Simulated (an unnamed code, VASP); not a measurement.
**Cross-check of HfNCl between VASP and the unnamed code**

One calculation is typed for both programs; each brings its own data sets and cutoff. How far apart do they land?

Main program and level: unnamed code; plane waves, with VASP 6.6.1 beside it; single point at LDA.

## 1. The structure

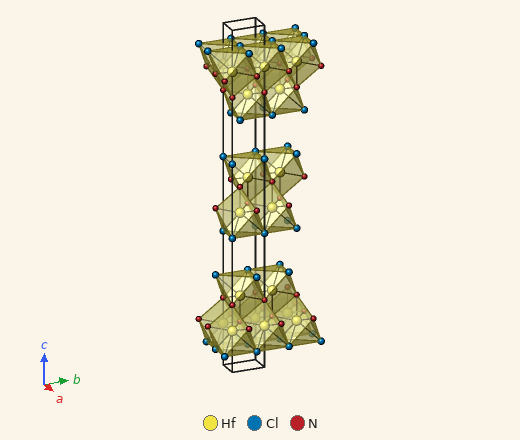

The cell as given, slightly off an axis (hafnium yellow, chlorine blue, nitrogen red). 1×2×1 cells are drawn. This picture shows the conventional cell, with its axes. Bonds to atoms that aren't drawn are left out. Some periodic images of atoms are drawn too.

## 2. VASP: single point, LDA

With cell and atoms fixed, the geometry can't cause a difference; cores, projectors, grids and the points listed under the comparison can.

Lines of VASP's logs that name or quote its potential files are left out.

File INCAR:

```
SYSTEM = HfNCl
PREC = Accurate
ENCUT = 520
EDIFF = 1E-07
NELM = 100
ISMEAR = 0
SIGMA = 0.01
LREAL = .FALSE.
ALGO = Normal
GGA = CA
NBANDS = 30
LASPH = .TRUE.
LORBIT = 11
LWAVE = .FALSE.
LCHARG = .FALSE.
KPAR = 2
```

File POSCAR:

```
HfNCl
1.0
    1.7822934483      1.0290076021      9.5231578063
   -1.7822934483      1.0290076021      9.5231578063
    0.0000000000     -2.0580152043      9.5231578063
Hf Cl N
2 2 2
Direct
    0.1212365300      0.1212365300      0.1212365300
    0.8787634700      0.8787634700      0.8787634700
    0.3914014500      0.3914014500      0.3914014500
    0.6085985500      0.6085985500      0.6085985500
    0.1965584600      0.1965584600      0.1965584600
    0.8034415400      0.8034415400      0.8034415400
```

File KPOINTS:

```
Automatic mesh
0
Gamma
6 6 6
0 0 0
```

Potentials, in the order of the species: Hf_sv_GW, Cl and N (PBE family, release 64).

Run with:

```sh
$ mpirun -np 2 vasp_std
```

Numbers of over 12 decimals in the logs are rounded to 6 here.

The program printed:

```text
[banner, memory and clock lines left out]
running    2 mpi-ranks, on    1 nodes
 distrk:  each k-point on    1 cores,    2 groups
 distr:  one band on    1 cores,    1 groups

 POSCAR found type information on POSCAR HfClN
 POSCAR found :  3 types and       6 ions
|                                                                             |
|               ----> ADVICE to this user running VASP <----                  |
|                                                                             |
|     You enforced a specific xc type in the INCAR file but a different       |
|     [... a line on the potential file left out ...]
|     I HOPE YOU KNOW WHAT YOU ARE DOING!                                     |
|                                                                             |

 LDA part: xc-table for (Slater(with rela. corr.)+CA(PZ))
 , standard interpolation
 POSCAR, INCAR and KPOINTS ok, starting setup
 FFT: planning ... GRIDC
 FFT: planning ... GRID_SOFT
 FFT: planning ... GRID
 WAVECAR not read
 entering main loop
       N       E                     dE             d eps       ncg     rms          rms(c)
DAV:   1     0.441410082948E+03    0.44141E+03   -0.26596E+04  1960   0.151E+03
DAV:   2    -0.364627773740E+02   -0.47787E+03   -0.46435E+03  2706   0.374E+02
DAV:   3    -0.729571892284E+02   -0.36494E+02   -0.36094E+02  2314   0.116E+02
DAV:   4    -0.737563531328E+02   -0.79916E+00   -0.79787E+00  2416   0.171E+01
DAV:   5    -0.737750799122E+02   -0.18727E-01   -0.18720E-01  2330   0.246E+00    0.124E+02
DAV:   6    -0.620739709533E+02    0.11701E+02   -0.61128E+01  2406   0.363E+01    0.884E+01
DAV:   7    -0.618846610519E+02    0.18931E+00   -0.64186E+00  2298   0.139E+01    0.402E+01
DAV:   8    -0.619360948132E+02   -0.51434E-01   -0.79337E-01  2618   0.505E+00    0.122E+01
DAV:   9    -0.617299931295E+02    0.20610E+00   -0.81021E-01  2256   0.502E+00    0.217E+01
DAV:  10    -0.617296533223E+02    0.33981E-03   -0.47080E-02  2520   0.111E+00    0.549E+00
DAV:  11    -0.617259827720E+02    0.36706E-02   -0.85452E-03  2512   0.666E-01    0.147E+01
DAV:  12    -0.617246259097E+02    0.13569E-02   -0.11862E-02  2376   0.469E-01    0.745E+00
DAV:  13    -0.617244471927E+02    0.17872E-03   -0.64462E-04  2354   0.150E-01    0.390E+00
DAV:  14    -0.617243927769E+02    0.54416E-04   -0.17977E-04  2384   0.642E-02    0.221E+00
DAV:  15    -0.617243708996E+02    0.21877E-04   -0.31581E-05  2706   0.250E-02    0.143E+00
DAV:  16    -0.617243566504E+02    0.14249E-04   -0.28541E-05  2458   0.282E-02    0.476E-01
DAV:  17    -0.617243549989E+02    0.16516E-05   -0.93927E-06  2466   0.152E-02    0.179E-02
DAV:  18    -0.617243549939E+02    0.50222E-08   -0.12041E-07  1576   0.248E-03
   1 F= -.61724355E+02 E0= -.61724355E+02  d E =-.112860-102
```

OUTCAR, selected parts (step 2):

```text
ion  position               nearest neighbor table
   1  0.121  0.121  0.121-   6 2.11   6 2.11   6 2.11   5 2.15   3 2.74   3 2.74   3 2.74
   2  0.879  0.879  0.879-   5 2.11   5 2.11   5 2.11   6 2.15   4 2.74   4 2.74   4 2.74
   3  0.391  0.391  0.391-   1 2.74   1 2.74   1 2.74
   4  0.609  0.609  0.609-   2 2.74   2 2.74   2 2.74
   5  0.197  0.197  0.197-   2 2.11   2 2.11   2 2.11   1 2.15
   6  0.803  0.803  0.803-   1 2.11   1 2.11   1 2.11   2 2.15

  LATTYP: Found a trigonal (rhomboedric) cell.
 ALAT       =     9.7429954934
 COS(alpha) =     0.9330726833

 Subroutine GETGRP returns: Found 12 space group operations
 (whereof 12 operations were pure point group operations)

The static configuration has the point symmetry D_3d.

 Found     32 irreducible k-points:

   k-points           NKPTS =     32   k-points in BZ     NKDIM =     32   number of bands    NBANDS=     30

   dimension x,y,z NGX =    72 NGY =   72 NGZ =   72
   dimension x,y,z NGXF=   144 NGYF=  144 NGZF=  144

   ENCUT  =  520.0 eV  38.22 Ry    6.18 a.u.  18.12 18.12 18.12*2*pi/ulx,y,z

   NELECT =      48.0000    total number of electrons

 k-points in reciprocal lattice and weights: Automatic mesh
   0.00000000  0.00000000  0.00000000       0.005
   0.16666667 -0.00000000  0.00000000       0.028
   0.33333333 -0.00000000  0.00000000       0.028
   0.50000000  0.00000000  0.00000000       0.014
   0.16666667  0.16666667  0.00000000       0.028
   0.33333333  0.16666667  0.00000000       0.056
   0.50000000  0.16666667  0.00000000       0.056
  -0.33333333  0.16666667 -0.00000000       0.056
  -0.16666667  0.16666667  0.00000000       0.028
[...]
-0.33333333  0.50000000  0.33333333       0.028
   0.50000000  0.50000000  0.50000000       0.005

 average (electrostatic) potential at core
       1 -86.0973       2 -86.0973       3 -90.5657       4 -90.5657       5 -62.2709
       6 -62.2709

 E-fermi :   4.4159

 k-point     1 :       0.0000    0.0000    0.0000
  band No.  band energies     occupation
    ...
     20       2.9132      2.00000
     21       2.9132      2.00000
     22       2.9391      2.00000
     23       2.9391      2.00000
     24       4.2654      2.00000
     25       7.5083      0.00000
     26       7.5083      0.00000
     27       8.0343      0.00000
     28       8.6869      0.00000
     29       8.6869      0.00000
    ...

 k-point     2 :       0.1667   -0.0000    0.0000
  band No.  band energies     occupation
    ...
     20       2.1854      2.00000
     21       2.4795      2.00000
     22       2.5279      2.00000
     23       2.9122      2.00000
     24       4.0110      2.00000
     25       7.7109      0.00000
     26       7.7137      0.00000
     27       8.2708      0.00000
     28       8.8981      0.00000
     29       9.5128      0.00000
    ...

 k-point     3 :       0.3333   -0.0000    0.0000
  band No.  band energies     occupation
    ...
     20       2.0704      2.00000
     21       2.1571      2.00000
     22       2.7276      2.00000
     23       3.0194      2.00000
     24       3.6126      2.00000
     25       8.0764      0.00000
     26       8.0967      0.00000
     27       8.6365      0.00000
     28       9.2613      0.00000
     29       9.5865      0.00000
    ...

  Total       -2.7329527     -2.7329527     -2.7952247      0.0000000      0.0000000      0.0000000
  in kB      -41.7842553    -41.7842553    -42.7363351      0.0000000      0.0000000      0.0000000
  external PRESSURE =     -42.1016153 kB  Pullay stress =       0.0000000 kB

  energy-cutoff  :      520.00
  volume of cell :      104.79
      direct lattice vectors                 reciprocal lattice vectors
     1.782293448  1.029007602  9.523157806     0.280537417  0.161968353  0.035002395
    -1.782293448  1.029007602  9.523157806    -0.280537417  0.161968353  0.035002395
     0.000000000 -2.058015204  9.523157806     0.000000000 -0.323936706  0.035002395

 POSITION                                       TOTAL-FORCE (eV/Angst)
 -----------------------------------------------------------------------------------
      0.00000     -0.00000      3.46366         0.000000     -0.000000      0.036045
      0.00000     -0.00000     25.10581         0.000000      0.000000     -0.036045
      0.00000     -0.00000     11.18213         0.000000     -0.000000      0.312279
      0.00000     -0.00000     17.38734         0.000000      0.000000     -0.312279
      0.00000     -0.00000      5.61557         0.000000      0.000000     -0.018694
      0.00000     -0.00000     22.95390         0.000000     -0.000000      0.018694
 -----------------------------------------------------------------------------------
    total drift:                               -0.000000     -0.000000      0.000000

  FREE ENERGIE OF THE ION-ELECTRON SYSTEM (eV)
  ---------------------------------------------------
  free  energy   TOTEN  =       -61.7243549939 eV

  energy  without entropy=      -61.7243549939  energy(sigma->0) =      -61.72435499

 total charge
# of ion       s       p       d       f       tot
--------------------------------------------------
    1        4.330   6.000   1.380   0.093  11.803
    2        4.330   6.000   1.380   0.093  11.803
    3        1.585   3.483   0.000   0.000   5.068
    4        1.585   3.483   0.000   0.000   5.068
    5        1.236   2.555   0.000   0.000   3.791
    6        1.236   2.555   0.000   0.000   3.791
--------------------------------------------------
tot         14.300  24.077   2.760   0.185  41.323

[... 3 further parts left out ...]
```

The run ends at a pressure of -4.21 GPa, with forces up to 0.31 eV/Å.

## 3. The unnamed code: single point, LDA

The unnamed code runs on its default PAW (the set named soft_2) files.

The same cell, functional (in two slightly different forms), mesh and smearing now go to the unnamed code, which takes its cutoff from its data sets.

File input.yaml:

```yaml
crystal:
  lattice:
    - [1.7822934483, 1.0290076021, 9.5231578063]
    - [-1.7822934483, 1.0290076021, 9.5231578063]
    - [0.0, -2.0580152043, 9.5231578063]
  atoms:
    - { symbol: Hf, position: [0.12123653, 0.12123653, 0.12123653] }
    - { symbol: Hf, position: [0.87876347, 0.87876347, 0.87876347] }
    - { symbol: Cl, position: [0.39140145, 0.39140145, 0.39140145] }
    - { symbol: Cl, position: [0.60859855, 0.60859855, 0.60859855] }
    - { symbol: "N", position: [0.19655846, 0.19655846, 0.19655846] }
    - { symbol: "N", position: [0.80344154, 0.80344154, 0.80344154] }
hamiltonian:
  xc: lda
  pseudopotentials: { kind: paw }
kpoints:
  mp_grid: { grid: [6, 6, 6] }
scf:
  occupations: { method: gaussian, width: 0.01 }
  n_extra_bands: 5
output:
  forces: true
  stress: true
  eigenvalues: true
```

Run with:

```sh
$ dft run input.yaml --threads 4 --pin off --max-ram 9216MiB --backend cpu --events-out ev --progress --plain --runs-dir out
```

The program printed:

```text
basis.fft_grid_basis auto: the FFT boxes are laid along the combinations [[1, 0, -1], [0, 1, -1], [0, 0, 1]] of the cell's own vectors, 3.565, 3.565 and 9.743 Å long. The dense box has 24×24×72 points. Along the cell's own vectors, as sized, it would have 72×72×72, 9.00 times as many. Of the 12 symmetry operations that the crystal satisfies within crystal.symmetry.tolerance (time reversal apart; of a slab, those that [...]
scf.n_extra_bands = 5 over 38 filled bands (N_el = 76.0): the run solves 43 bands
Engine: dft, aarch64-unknown-linux-gnu
Pseudopotentials: kind: paw
Pseudopotential: Hf, paw, valence charge 26, recommended cutoff 420 eV (normal), Hf.paw
Pseudopotential: Cl, paw, valence charge 7, recommended cutoff 420 eV (normal), Cl.paw
Pseudopotential: N, paw, valence charge 5, recommended cutoff 420 eV (normal), N.paw
Functional definition: SPW92
  exchange = slater_x
  correlation = pw_c
Crystal: 6 atoms, lattice volume = 104.792 Å³
Basis set: ecut = 420 eV, 2011 PW (Γ), FFT grids on a1−a3, a2−a3, a3
Bands: 43, of which v1, the nominal top of the filled ones, is band 38 counted from 1 (37 counted from 0)
Symmetry: 12 space group operations
Space group: R-3m (ITA 166), of the structure as read, at distance tolerance 4.7e-5 Å
k-points: 32 of 216
Non-local potential: Hf, projectors of the file, l = 0: 3, l = 1: 2, l = 2: 2, l = 3: 3
Non-local potential: Cl, projectors of the file, l = 0: 2, l = 1: 2, l = 2: 2
Non-local potential: N, projectors of the file, l = 0: 2, l = 1: 2, l = 2: 1
PAW form: soft (Blöchl's): semilocal exchange-correlation on the pseudo side does not see the compensation charge
PAW frozen core: Hf, regenerated for the run's functional, and the local potential with it (the file was generated under x = pbe(κ = 0.804, μ = 0.219515), c = pbe(β = 0.066725))
PAW frozen core: Cl, regenerated for the run's functional, and the local potential with it (the file was generated under x = pbe(κ = 0.804, μ = 0.219515), c = pbe(β = 0.066725))
PAW frozen core: N, regenerated for the run's functional, and the local potential with it (the file was generated under x = pbe(κ = 0.804, μ = 0.219515), c = pbe(β = 0.066725))
PAW one-centre angular grid: Hf, 590 points (default); XC on 64 Gauss nodes
PAW one-centre angular grid: Cl, 110 points (default); XC on 64 Gauss nodes
PAW one-centre angular grid: N, 110 points (default); XC on 64 Gauss nodes
Initial density: superposition of atomic densities (neutral atoms: chi_scale 0, normalization atom), corrected by the library's trained network
Initial wavefunctions: pseudopotential atomic-orbital guess
Functional: x = slater, c = lda
SCF iter   1: F=—  HF=-33801.279592 eV  |F-HF|=—  |Δ(HF+E_count)|=         —  Δρ=1.04e-2  dr2=1.84e-1  ethr=1.77e-3  ⟨swp⟩=7.0  Hψ=4849  notcnv=0
preconditioner: auto → Resta (q_TF=auto, 2.586 Å⁻¹)  ε∞=4.7  [insulator: Δε(μ)=1.955 eV  Ē_g=15.993 eV  σ=0.010 eV  W_gap=1.00  n_scr=36 (ndim 8)  ℏωp=30.8 eV  f_vac=0.147  D(μ)=0.00/eV (n_scr^D=0)  ε∞_Penn≈4.7]
SCF iter   2: F=—  HF=-33801.236917 eV  |F-HF|=—  |Δ(HF+E_count)|=   4.27e-2  Δρ=3.99e-3  dr2=1.72e-2  ethr=2.42e-4  ⟨swp⟩=2.4  Hψ=2280  notcnv=0  defer=32
SCF iter   3: F=—  HF=-33801.232995 eV  |F-HF|=—  |Δ(HF+E_count)|=   3.92e-3  Δρ=1.93e-3  dr2=3.25e-3  ethr=2.26e-5  ⟨swp⟩=2.1  Hψ=2361  notcnv=0  defer=32
SCF iter   4: F=—  HF=-33801.232118 eV  |F-HF|=—  |Δ(HF+E_count)|=   8.77e-4  Δρ=7.35e-4  dr2=3.51e-4  ethr=4.27e-6  ⟨swp⟩=2.0  Hψ=2385  notcnv=0  defer=32
SCF iter   5: F=—  HF=-33801.232043 eV  |F-HF|=—  |Δ(HF+E_count)|=   7.51e-5  Δρ=1.32e-4  dr2=1.61e-5  ethr=4.61e-7  ⟨swp⟩=2.0  Hψ=2242  notcnv=0  defer=32
SCF iter   6: F=—  HF=-33801.232038 eV  |F-HF|=—  |Δ(HF+E_count)|=   5.42e-6  Δρ=7.63e-5  dr2=3.71e-6  ethr=2.12e-8  ⟨swp⟩=2.0  Hψ=2297  notcnv=0  defer=32
SCF iter   7: F=—  HF=-33801.232038 eV  |F-HF|=—  |Δ(HF+E_count)|=   9.61e-9  Δρ=1.22e-5  dr2=1.35e-7  ethr=4.88e-9  ⟨swp⟩=2.0  Hψ=2560  notcnv=0  defer=32
SCF iter   8: F=-33801.232038 eV  HF=-33801.232038 eV  |F-HF|=4.14e-9  |Δ(HF+E_count)|=   4.50e-8  Δρ=2.48e-6  dr2=7.90e-9  ethr=1.32e-10  ⟨swp⟩=10.2  Hψ=5821  notcnv=0
SCF 1 converged in 8 iterations: F = -33801.232038 eV  dr2 = 7.90e-9
  greatest PAW one-centre occupation: 0.998 electrons in one spin orbital (limit 2), on the Hf atom at site 1 (counted from 0), in its partial waves of l = 3
SCF converged after 8 iterations
Free energy (F): -33801.232038 eV
Harris-Foulkes:  -33801.232038 eV  (|F-HF|=4.14e-9)
Internal energy: -33801.232038 eV  (E = F + TS)
E sigma→0 (E₀):  -33801.232038 eV
Fermi energy:    11.044515 eV
--- Per-component energies (eV) ---
  E_band       = -324.710745
  E_kinetic    = 1429.097432
  E_local      = -21142.885753  (includes V_loc(G=0)·N_el)
  E_nonlocal   = -2308.880828
  E_hartree    = 9915.511673
  E_xc         = -925.905751
  E_vxc        = -928.226526  (∫ρ·V_xc dr)
  E_paw        = -14857.446433  (= ΣΔE_a)
  E_vpaw       = 2795.153761  (= ΣTr[D̂ρ^β])
  E_aug_tail   = 0.000385  (compensation charges beyond the density's cutoff)
  E_ewald      = -5916.178320
  E_core_change = 5.455557  (= ΣΔE_core)
  E_smearing   = -0.000000  (= −TS)
  E_closure    = 0.000000  (closes the sum)
  Σ components = -33801.232038   (vs F -33801.232038, Δ=0.00e0)
--- Forces (eV/Å), atoms counted from 1 ---
  atom   1  Hf     0.00000000    -0.00000000     0.11575893
  atom   2  Hf    -0.00000000     0.00000000    -0.11575893
  atom   3  Cl     0.00000000    -0.00000000     0.32548795
  atom   4  Cl    -0.00000000     0.00000000    -0.32548795
  atom   5  N      0.00000000     0.00000000    -0.01583873
  atom   6  N     -0.00000000    -0.00000000     0.01583873
  max |Σ_I F_I| component: 3.70e-17 eV/Å
--- Stress (GPa, compression-positive) ---
       -4.597863       0.000000      -0.000000
        0.000000      -4.597863      -0.000000
       -0.000000      -0.000000      -4.452666
  P = ⅓ Tr σ = -4.5495 GPa (-45.495 kbar)
--- Band table (eV; the first three rows and the last of 32) ---
  k-point 0: bands = [... 34 lower, 8.6275, 8.6525, 8.6525, 9.9765, 13.2214, 13.2214, 13.7369, 14.3907, ... 1 higher]
  k-point 1: bands = [... 34 lower, 8.1977, 8.2422, 8.6268, 9.7237, 13.4233, 13.4234, 13.9785, 14.6019, ... 1 higher]
  k-point 2: bands = [... 34 lower, 7.8770, 8.4458, 8.7371, 9.3283, 13.7838, 13.8078, 14.3420, 14.9646, ... 1 higher]
  k-point 31: bands = [... 34 lower, 8.5892, 8.6963, 8.6963, 9.7011, 13.2219, 13.2219, 13.7264, 14.3670, ... 1 higher]
```

Wall time 2.8 s (4 threads of Arm Neoverse V1, shared host); peak memory 0.47 GiB; 10 s of CPU time.

Reading the cycles: dr2 is the Hartree energy of the density residual (eV), the measure of convergence; HF is the Harris–Foulkes estimate of the energy, which meets the free energy F at convergence.

The run ends at a pressure of -4.55 GPa, with forces up to 0.33 eV/Å.

## 4. Comparison

Known differences besides the PAW data sets themselves: the two LDA forms differ slightly; the data sets hold 76 valence electrons in the unnamed code (default PAW (the set named soft_2) files) and 48 in VASP; the cutoff is 420 eV in the unnamed code and 520 eV in VASP; the unnamed code makes its cores anew for this functional, VASP keeps those of its PBE data sets. Total energies have different zeros and are not compared.

Compared:

| quantity | unnamed code | VASP | difference |
| --- | --- | --- | --- |
| gap on the k mesh (eV) | 2.136 | 2.134 | +0.003 |

Forces (eV/Å; atoms numbered as in POSCAR):

| atom | unnamed code x, y, z | VASP x, y, z |
| --- | --- | --- |
| Hf1 | 0.000, 0.000, 0.116 | 0.000, 0.000, 0.036 |
| Hf2 | 0.000, 0.000, -0.116 | 0.000, 0.000, -0.036 |
| Cl3 | 0.000, 0.000, 0.325 | 0.000, 0.000, 0.312 |
| Cl4 | 0.000, 0.000, -0.325 | 0.000, 0.000, -0.312 |
| N5 | 0.000, 0.000, -0.016 | 0.000, 0.000, -0.019 |
| N6 | 0.000, 0.000, 0.016 | 0.000, 0.000, 0.019 |

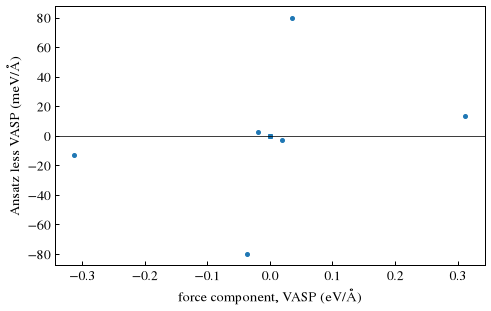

Difference of the force components against their size.

The forces differ by 27 meV/Å r.m.s., which is 25.7 % of the r.m.s. force of 0.10 eV/Å (both taken over all components).

## 5. Further runs

The difference is large enough to ask for its cause, so further runs change the set-up of one program at a time, as the table lists.

| run | r.m.s. force difference (meV/Å) |
| --- | --- |
| as above | 27 |
| cores kept as stored, as VASP does, whose cores stay as stored | 25 |
| unnamed code's larger PAW set (cutoff 900 eV) | 23 |
| norm-conserving potentials (cutoff 1143 eV) | 103 |

Wall times of the further runs, in the table's order: the unnamed code 3.9 s, the unnamed code 17 s and the unnamed code 9 s, on 4 threads of Arm Neoverse V1, shared host.

## 6. Outcome

```json
{"r.m.s. force difference (single point, LDA)": "27 meV/Å"}
```

The r.m.s. force difference is 27 meV/Å (single point, LDA), beyond the 12 meV/Å picked in this series as the mark of a large difference. For single point, LDA: no further run halves the r.m.s. force difference (one raises it to 103 meV/Å); only the unnamed code's side was varied. 1 further run on this material is not shown. Differences of this kind measure data sets and numerical settings, not the functional's error against experiment.

[Lines on the potential files, build, host, timing and source positions are cut from VASP's logs without a mark.]

[Logs are printed without paths, hosts, clocks, repeated set-up lines and the standing remarks that a program may print on its own settings, such as how far it seeks lower states.]

[Hosts, paths, dates, database ids (printed as entryN), source tags and the programs' standing remarks are cut or masked in the printed files.]
